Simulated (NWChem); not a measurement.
# C2H4O (oxirane): PBE0/6-311+G(d,p)

We compute magnetic shielding of C2H4O (oxirane). 

Program for the calculation: NWChem 7.3.0.

1 further run of the same task is left out (set aside as unsound or not needed).

**What was measured.**

From NIST CCCBDB, for the gas: dipole moment 1.89 D.

The runs below are set against these values where they give the same quantity.

## (1) The system as given

C2H4O has 7 atoms, charge 0, and is taken as a singlet. SMILES: `C1CO1`. The coordinates come from a PBE0-D4/def2-TZVP relaxation.

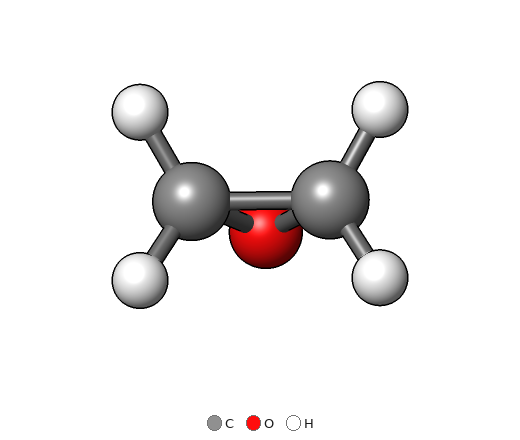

The structure, seen from a chosen angle (carbon grey, oxygen red, hydrogen white).

## (2) Magnetic shielding at PBE0/6-311+G(d,p)

mol.nw

```
start mol
memory total 2200 mb

geometry noautosym nocenter noautoz
   C     -0.604500    -0.272900    -0.303700
   C      0.650000     0.164200     0.297000
   O     -0.339900     1.100600    -0.086300
   H     -0.619200    -0.584700    -1.344900
   H     -1.378400    -0.703100     0.326900
   H      0.797000     0.054800     1.368500
   H      1.556200     0.173200    -0.303300
end

basis spherical bse
   * library 6-311+G**
end

dft
   xc pbe0
   grid lebedev 50 8
   convergence energy 1e-08
   maxiter 100
   mulliken
   noprint "final vectors analysis"
end

property
   shielding
end

task dft property
```

Launch:

```console
$ nwchem mol.nw > mol.out
```

What it wrote:

```text
Northwest Computational Chemistry Package (NWChem) 7.3.0
             --------------------------------------------------------

           Job information
           ---------------

    nwchem branch   = 7.3.0
    use scalapack   = T
    input           = mol.nw
    prefix          = mol.
    data base       = ./mol.db
    status          = startup
    nproc           =        1

           Memory information
           ------------------

    heap     =     72089596 doubles =      550.0 Mbytes
    stack    =     72089601 doubles =      550.0 Mbytes
    global   =    144179200 doubles =     1100.0 Mbytes (distinct from heap & stack)
    total    =    288358397 doubles =     2200.0 Mbytes
    verify   = yes
    hardfail = no

           Directory information
           ---------------------

  0 permanent = .
  0 scratch   = .

                                NWChem Input Module
                                -------------------

 Scaling coordinates for geometry "geometry" by  1.889725989
 (inverse scale =  0.529177249)

                             Geometry "geometry" -> ""
                             -------------------------

 Output coordinates in angstroms (scale by  1.889725989 to convert to a.u.)

  No.       Tag          Charge          X              Y              Z
 ---- ---------------- ---------- -------------- -------------- --------------
    1 C                    6.0000    -0.60450000    -0.27290000    -0.30370000
    2 C                    6.0000     0.65000000     0.16420000     0.29700000
    3 O                    8.0000    -0.33990000     1.10060000    -0.08630000
    4 H                    1.0000    -0.61920000    -0.58470000    -1.34490000
    5 H                    1.0000    -1.37840000    -0.70310000     0.32690000
    6 H                    1.0000     0.79700000     0.05480000     1.36850000
    7 H                    1.0000     1.55620000     0.17320000    -0.30330000

      Atomic Mass
      -----------

      C                 12.000000
      O                 15.994910
      H                  1.007825

 Effective nuclear repulsion energy (a.u.)      75.7074035816

            Nuclear Dipole moment (a.u.)
            ----------------------------
        X                 Y               Z
 ---------------- ---------------- ----------------
    -3.9506611517    13.4034484918    -1.2914387406

            XYZ format geometry
            -------------------
     7
 geometry
 C                    -0.60450000    -0.27290000    -0.30370000
 C                     0.65000000     0.16420000     0.29700000
 O                    -0.33990000     1.10060000    -0.08630000
 H                    -0.61920000    -0.58470000    -1.34490000
 H                    -1.37840000    -0.70310000     0.32690000
 H                     0.79700000     0.05480000     1.36850000
 H                     1.55620000     0.17320000    -0.30330000

 ==============================================================================
                                internuclear distances
 ------------------------------------------------------------------------------
       center one      |      center two      | atomic units |  angstroms
 ------------------------------------------------------------------------------
    2 C                |   1 C                |     2.75516  |     1.45797
    3 O                |   1 C                |     2.67500  |     1.41555
    3 O                |   2 C                |     2.67492  |     1.41551
    4 H                |   1 C                |     2.05410  |     1.08698
    5 H                |   1 C                |     2.05420  |     1.08704
    6 H                |   2 C                |     2.05424  |     1.08706
    7 H                |   2 C                |     2.05419  |     1.08703
 ------------------------------------------------------------------------------
                         number of included internuclear distances:          7
 ==============================================================================

 ==============================================================================
                                 internuclear angles
 ------------------------------------------------------------------------------
        center 1       |       center 2       |       center 3       |  degrees
 ------------------------------------------------------------------------------
    1 C                |   3 O                |   2 C                |    61.99
    2 C                |   1 C                |   4 H                |   119.49
    2 C                |   1 C                |   5 H                |   119.49
    3 O                |   1 C                |   4 H                |   115.34
    3 O                |   1 C                |   5 H                |   115.34
    4 H                |   1 C                |   5 H                |   115.63
    2 C                |   3 O                |   1 C                |    61.99
    1 C                |   2 C                |   6 H                |   119.49
    1 C                |   2 C                |   7 H                |   119.49
    3 O                |   2 C                |   6 H                |   115.34
    3 O                |   2 C                |   7 H                |   115.34
    6 H                |   2 C                |   7 H                |   115.62
    1 C                |   3 O                |   2 C                |    61.99
 ------------------------------------------------------------------------------
                            number of included internuclear angles:         13
 ==============================================================================

[... 10 lines left out ...]
  convergence criterion.
[... 40 lines left out ...]
          Convergence on energy requested:  1.00D-08
          Convergence on density requested:  1.00D-05
          Convergence on gradient requested:  5.00D-04
[... 21 lines left out ...]
          Spatial weights used:  Erf1
[... 1 line left out ...]
          Convergence Information
[... 1 line left out ...]
          Convergence aids based upon iterative change in
          total energy or number of iterations.
[... 60 lines left out ...]
   convergence    iter        energy       DeltaE   RMS-Dens  Diis-err    time
[... 25 lines left out ...]
         Total DFT energy =     -153.656269445875
      One electron energy =     -357.989528255885
           Coulomb energy =      149.388831646071
    Exchange-Corr. energy =      -20.762976417641
 Nuclear repulsion energy =       75.707403581580
[... 37 lines left out ...]
 moments of inertia (a.u.)
 ------------------
          79.807938347134          -1.792904137961         -20.898000617955
          -1.792904137961          79.878935317937          -4.045897952749
         -20.898000617955          -4.045897952749         115.763907639382

     Multipole analysis of the density
     ---------------------------------

     L   x y z        total         alpha         beta         nuclear
     -   - - -        -----         -----         ----         -------
     0   0 0 0     -0.000000    -12.000000    -12.000000     24.000000

     1   1 0 0      0.239418      2.095040      2.095040     -3.950661
[... 8 lines of this table left out ...]
     2   0 0 2    -12.808596    -15.372384    -15.372384     17.936172

          -----------------------------------------
          Chemical Shielding Tensors (GIAO, in ppm)
          -----------------------------------------

 Grid integrated density:      24.000071457816
 Requested integration accuracy:   0.10E-06
                                NWChem CPHF Module
                                ------------------

  scftype          =     RHF
  nclosed          =       12
  nopen            =        0
  variables        =      936
  # of vectors     =        3
  tolerance        = 0.10D-03
  level shift      = 0.00D+00
  max iterations   =       50
  max subspace     =       30

 Grid integrated density:      24.000071457816
 Requested integration accuracy:   0.10E-06
 SCF residual:    2.0724559773447247E-005

Iterative solution of linear equations
  No. of variables      936
  No. of equations        3
  Maximum subspace       30
        Iterations       50
       Convergence  1.0D-04
        Start time     25.6

   iter   nsub   residual    time
   ----  ------  --------  ---------
     1      3    3.66D-01      27.8
     2      6    2.79D-02      29.9
     3      9    2.14D-03      32.0
     4     12    7.62D-05      34.2

 Wrote CPHF data to ./mol.shieldcphf

 Calc. par tensor-> nonrel
      Atom:    1  C
        Diamagnetic
    255.4193      1.4458      5.0755
      1.4458    247.4083      0.8644
      5.0755      0.8644    246.8350

        Paramagnetic
   -140.7377    -11.8364    -36.7229
    -11.8364    -84.5461     -6.9890
    -36.7229     -6.9890    -78.9035

        Total Shielding Tensor
    114.6817    -10.3905    -31.6475
    -10.3905    162.8621     -6.1246
    -31.6475     -6.1246    167.9315

           isotropic =     148.4918
          anisotropy =      51.3713

          Principal Components and Axis System
                 1           2           3
              182.7393    165.0003     97.7357

      1        -0.4127     -0.1915      0.8905
      2        -0.0642      0.9813      0.1813
      3         0.9086     -0.0176      0.4173

      Atom:    2  C
        Diamagnetic
    253.7810      3.7679      4.4966
      3.7679    249.2245      2.0479
      4.4966      2.0479    246.6542

        Paramagnetic
   -130.7235    -26.0489    -33.1727
    -26.0489    -95.6697    -14.2320
    -33.1727    -14.2320    -77.8116

        Total Shielding Tensor
    123.0574    -22.2810    -28.6761
    -22.2810    153.5548    -12.1841
    -28.6761    -12.1841    168.8426

           isotropic =     148.4849
          anisotropy =      51.3647

          Principal Components and Axis System
                 1           2           3
              182.7281    164.9955     97.7313

      1        -0.4126     -0.4017      0.8175
      2        -0.0643      0.9081      0.4137
      3         0.9086     -0.1181      0.4006

      Atom:    3  O
        Diamagnetic
    374.5268      1.0359     21.5011
      1.0359    376.7542      3.9675
     21.5011      3.9675    337.3919

        Paramagnetic
     30.1791     68.0372    -30.7094
     68.0372   -171.3122     11.0979
    -30.7094     11.0979     95.2340

        Total Shielding Tensor
    404.7059     69.0731     -9.2082
     69.0731    205.4420     15.0654
     -9.2082     15.0654    432.6259

           isotropic =     347.5913
          anisotropy =     132.2270

          Principal Components and Axis System
                 1           2           3
              435.7426    424.3648    182.6664

      1        -0.4129      0.8603     -0.2989
      2        -0.0644      0.2998      0.9518
      3         0.9085      0.4122     -0.0684

      Atom:    4  H
        Diamagnetic
     25.7087      0.6909      1.6442
      0.6909     26.0027      4.9064
      1.6442      4.9064     37.9218

        Paramagnetic
     -0.5629      0.3434     -2.1844
      0.3434      1.9263     -0.8303
     -2.1844     -0.8303     -2.7518

        Total Shielding Tensor
     25.1458      1.0343     -0.5401
      1.0343     27.9291      4.0760
     -0.5401      4.0760     35.1700

           isotropic =      29.4149
          anisotropy =      11.3801

          Principal Components and Axis System
                 1           2           3
               37.0017     26.8799     24.3632

      1        -0.0059      0.5575      0.8302
      2         0.4092      0.7588     -0.5067
      3         0.9124     -0.3368      0.2326

      Atom:    5  H
        Diamagnetic
     33.7619      5.1883     -5.1214
      5.1883     27.2082     -3.2868
     -5.1214     -3.2868     28.6589

        Paramagnetic
     -3.9034     -0.7910      0.6745
     -0.7910      1.6536      0.9666
      0.6745      0.9666      0.8628

        Total Shielding Tensor
     29.8585      4.3974     -4.4468
      4.3974     28.8617     -2.3203
     -4.4468     -2.3203     29.5217

           isotropic =      29.4140
          anisotropy =      11.3801

          Principal Components and Axis System
                 1           2           3
               37.0007     26.8787     24.3625

      1         0.6586      0.0749     -0.7488
      2         0.5128      0.6835      0.5195
      3        -0.5507      0.7261     -0.4117

      Atom:    6  H
        Diamagnetic
     26.1299      0.2255      3.6654
      0.2255     24.6762     -1.3288
      3.6654     -1.3288     38.8212

        Paramagnetic
      0.7458     -1.5275     -1.9427
     -1.5275      0.5759     -1.0736
     -1.9427     -1.0736     -2.7096

        Total Shielding Tensor
     26.8757     -1.3020      1.7227
     -1.3020     25.2522     -2.4024
      1.7227     -2.4024     36.1115

           isotropic =      29.4131
          anisotropy =      11.3792

          Principal Components and Axis System
                 1           2           3
               36.9993     26.8781     24.3620

      1         0.1908      0.9034      0.3839
      2        -0.2169     -0.3427      0.9141
      3         0.9574     -0.2577      0.1306

      Atom:    7  H
        Diamagnetic
     36.9781      0.4942     -5.8552
      0.4942     24.4969      0.3195
     -5.8552      0.3195     28.1547

        Paramagnetic
     -2.9267     -2.1617      1.2420
     -2.1617      0.4672     -0.4421
      1.2420     -0.4421      1.0709

        Total Shielding Tensor
     34.0514     -1.6675     -4.6132
     -1.6675     24.9641     -0.1227
     -4.6132     -0.1227     29.2256

           isotropic =      29.4137
          anisotropy =      11.3797

          Principal Components and Axis System
                 1           2           3
               37.0002     26.8789     24.3621

      1         0.8552      0.4207      0.3026
      2        -0.1133     -0.4180      0.9014
      3        -0.5057      0.8052      0.3098

 Task  times  cpu:       34.6s     wall:       34.6s
 Total times  cpu:       34.7s     wall:       34.7s
```

It took 36 s on 1 thread of Intel Xeon Platinum 8488C (Sapphire Rapids), shared host; peak memory 0.11 GiB.

## (3) Results

Level: PBE0/6-311+G**.

```
                 quantity          value
             total energy  -153.65627 Eh
            dipole moment         2.04 D
isotropic shielding of C1      148.5 ppm
isotropic shielding of O3      347.6 ppm
isotropic shielding of H4       29.4 ppm
```

What this shows: Experiment gives 1.89 D for the dipole moment (NIST CCCBDB), so the computed value is 0.15 D (8 %) too high.
